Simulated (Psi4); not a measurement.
# C3H2N2 (malononitrile): wB97X/cc-pVDZ

What is the energy change on altering one bond length of C3H2N2 (malononitrile) at wB97X/cc-pVDZ? 

The calculation is run with Psi4 1.11.

**The experiment to reproduce.**

From NIST CCCBDB, for the gas: dipole moment 3.73 D.

The runs below are set against these values where they give the same quantity.

## Step 1: The system as given

The species is C3H2N2 (7 atoms), meant as a singlet with charge 0. SMILES: `N#CCC#N`. Geometry: relaxed at PBE0-D4/def2-TZVP.

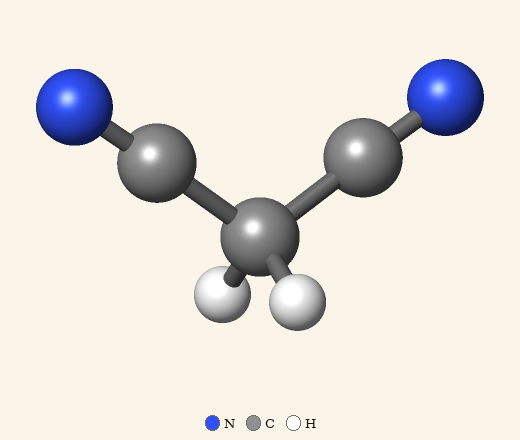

Viewed from a chosen angle; nitrogen blue, carbon grey, hydrogen white.

## Step 2: Energy and forces at wB97X/cc-pVDZ

calc.py

```python
import psi4

psi4.set_memory('2200 MB')
psi4.set_num_threads(1)
psi4.core.set_output_file('psi4.out', False)

m = psi4.geometry("""
0 1
N     -0.585650    -2.221530     0.657900
C     -0.391150    -1.105540     0.475580
C     -0.162590     0.319800     0.272420
C      0.648110     0.600020    -0.906290
N      1.284310     0.847250    -1.828590
H      0.334090     0.732850     1.155760
H     -1.127130     0.827150     0.173200
symmetry c1
""")

psi4.set_options({
    'basis': 'cc-pVDZ',
    'reference': 'rks',
    'puream': True,
    'e_convergence': 1e-09,
    'd_convergence': 1e-08,
    'scf_type': 'pk',
    'dft_radial_points': 99,
    'dft_spherical_points': 590,
})

result = psi4.gradient("wb97x")
print('gradient / Eh bohr^-1')
print(result.np.round(6))
```

The run is started by

```console
$ python calc.py
```

psi4.out (excerpt; [...] marks lines left out):

```text
[...]
  Running in c1 symmetry.
[...]
  Nuclear repulsion =  125.494772489757111
[...]
  Multiplicity = 1
[...]
  Nalpha       = 17
  Nbeta        = 17
[...]
    Number of basis functions: 80
[...]
   @RKS iter   1:  -224.74492983543723   -9.67946e-01   7.76513e-03 DIIS/ADIIS
[...]
   @RKS iter  12:  -224.93179762632192   -1.44951e-12   3.82485e-09 DIIS
[...]
    Orbital Energies [Eh]
    ---------------------
    Doubly Occupied:
       1A    -14.438531     2A    -14.438525     3A    -10.389128
       4A    -10.342434     5A    -10.342405     6A     -1.077461
       7A     -1.062313     8A     -0.971319     9A     -0.714286
      10A     -0.664156    11A     -0.637581    12A     -0.505216
      13A     -0.499956    14A     -0.480841    15A     -0.474601
      16A     -0.465116    17A     -0.454246
[...]
  @RKS Final Energy:  -224.93179762632192
   => Energetics <=
    Nuclear Repulsion Energy =            125.4947724897571106
    One-Electron Energy =                -550.5709163787446414
    Two-Electron Energy =                 221.6730896992435760
    DFT Exchange-Correlation Energy =     -21.5287434365779653
    Empirical Dispersion Energy =           0.0000000000000000
    VV10 Nonlocal Energy =                  0.0000000000000000
    Total Energy =                       -224.9317976263219236
[...]
 Multipole Moments:
 ------------------------------------------------------------------------------------
     Multipole            Electronic (a.u.)      Nuclear  (a.u.)        Total (a.u.)
 ------------------------------------------------------------------------------------
 L = 1.  Multiply by 2.5417464519 to convert [e a0] to [Debye]
 Dipole X            :          0.5089291           -1.0318886           -0.5229595
 Dipole Y            :         -1.0011771            2.0298453            1.0286682
 Dipole Z            :         -0.8529462            1.7292235            0.8762772
 Magnitude           :                                                    1.4489674
[...]
  -Total Gradient:
     Atom            X                  Y                   Z
    ------   -----------------  -----------------  -----------------
       1        0.003617860480     0.021083563375    -0.003355730298
       2       -0.002366495093    -0.013748845374     0.002196870470
       3        0.001080421926    -0.002131462372    -0.001811583649
       4        0.007830287710     0.002993062633    -0.011358706736
       5       -0.012008823216    -0.004567565029     0.017421159659
       6       -0.001961838042    -0.001619600231    -0.003475224704
       7        0.003799227897    -0.001990740597     0.000398892549
[...]
```

Standard output:

```text
gradient / Eh bohr^-1
[[ 0.003618  0.021084 -0.003356]
 [-0.002366 -0.013749  0.002197]
 [ 0.00108  -0.002131 -0.001812]
 [ 0.00783   0.002993 -0.011359]
 [-0.012009 -0.004568  0.017421]
 [-0.001962 -0.00162  -0.003475]
 [ 0.003799 -0.001991  0.000399]]
```

Run time: 40 s. Hardware: 1 thread of AMD EPYC 7R43 (Zen 3), shared host; peak memory 1.2 GiB.

## Step 3: The distorted shape: a single-point energy at wB97X/cc-pVDZ

c3h2n2.xyz

```xyz
7
C3H2N2
N     -0.991019    -2.361647     1.247282
C     -0.796519    -1.245657     1.064962
C     -0.567959     0.179683     0.861802
C      0.648110     0.600020    -0.906290
N      1.284310     0.847250    -1.828590
H     -0.071279     0.592733     1.745142
H     -1.532499     0.687033     0.762582
```

run_ase.py

```python
import numpy as np
from ase.calculators.psi4 import Psi4
from ase.io import read

mol = read('c3h2n2.xyz')
calc = Psi4(atoms=mol, method='wb97x', basis='cc-pVDZ', memory='2200MB', num_threads=1, charge=0, multiplicity=1, label='psi4-calc')
calc.psi4.set_options({'puream': True, 'e_convergence': 1e-09, 'd_convergence': 1e-08, 'scf_type': 'pk', 'dft_radial_points': 99, 'dft_spherical_points': 590})
mol.calc = calc

print(f'energy: {mol.get_potential_energy():.6f} eV')
```

The run is started by

```console
$ python run_ase.py
```

psi4-calc.dat (excerpt; [...] marks lines left out):

```text
[...]
  Running in c1 symmetry.
[...]
  Nuclear repulsion =  113.799789361846280
[...]
  Multiplicity = 1
[...]
  Nalpha       = 17
  Nbeta        = 17
[...]
    Number of basis functions: 80
[...]
   @RKS iter   1:  -224.61578992048493   -1.41563e+00   8.11640e-03 DIIS/ADIIS
[...]
   @RKS iter  13:  -224.81838693700311   -9.37916e-13   3.73508e-09 DIIS
[...]
    Orbital Energies [Eh]
    ---------------------
    Doubly Occupied:
       1A    -14.457737     2A    -14.423503     3A    -10.442093
       4A    -10.358003     5A    -10.344279     6A     -1.084983
       7A     -1.045309     8A     -0.945938     9A     -0.676107
      10A     -0.630162    11A     -0.587665    12A     -0.515541
      13A     -0.504169    14A     -0.480177    15A     -0.460754
      16A     -0.459938    17A     -0.452193
[...]
  @RKS Final Energy:  -224.81838693700311
   => Energetics <=
    Nuclear Repulsion Energy =            113.7997893618462797
    One-Electron Energy =                -527.2223285936009916
    Two-Electron Energy =                 209.9855068398242395
    DFT Exchange-Correlation Energy =     -21.3813545450726039
    Empirical Dispersion Energy =           0.0000000000000000
    VV10 Nonlocal Energy =                  0.0000000000000000
    Total Energy =                       -224.8183869370031118
[...]
 Multipole Moments:
 ------------------------------------------------------------------------------------
     Multipole            Electronic (a.u.)      Nuclear  (a.u.)        Total (a.u.)
 ------------------------------------------------------------------------------------
 L = 1.  Multiply by 2.5417464519 to convert [e a0] to [Debye]
 Dipole X            :          0.5073896           -1.3314856           -0.8240960
 Dipole Y            :         -1.1577132            1.9262887            0.7685755
 Dipole Z            :         -0.8656643            2.1648194            1.2991551
 Magnitude           :                                                    1.7197809
[...]
```

Standard output:

```text
energy: -6117.619912 eV
```

Wall time 25 s (1 thread of AMD EPYC 7R43 (Zen 3), shared host); peak memory 1.1 GiB.

## Step 4: Summary of results

Level: wB97X/cc-pVDZ.

| quantity | value |
| --- | --- |
| first shape: total energy | -224.93180 Eh |
| first shape: dipole moment | 3.68 D |
| first shape: HOMO energy | -12.36 eV |
| first shape: LUMO energy | 2.15 eV |
| first shape: HOMO–LUMO gap | 14.51 eV |
| first shape: largest force on an atom | 1.113 eV/Å |
| distorted shape: total energy | -224.81839 Eh |
| distorted shape: dipole moment | 4.37 D |
| distorted shape: HOMO energy | -12.30 eV |
| distorted shape: LUMO energy | -1.74 eV |
| distorted shape: HOMO–LUMO gap | 10.56 eV |
| energy change with the C3–C4 bond stretched from 1.458 to 2.187 Å | 3.086 eV |

In words: With the C3–C4 bond stretched from 1.458 to 2.187 Å the energy rises by 3.09 eV (71 kcal/mol). The first shape isn't relaxed at this level, so the change isn't measured from a minimum. The largest force (first shape) is 1.11 eV/Å: the shape isn't a stationary point for this species at this level. The measured dipole moment is 3.73 D (NIST CCCBDB); the computed value is 0.05 D (1.3 %) too low.
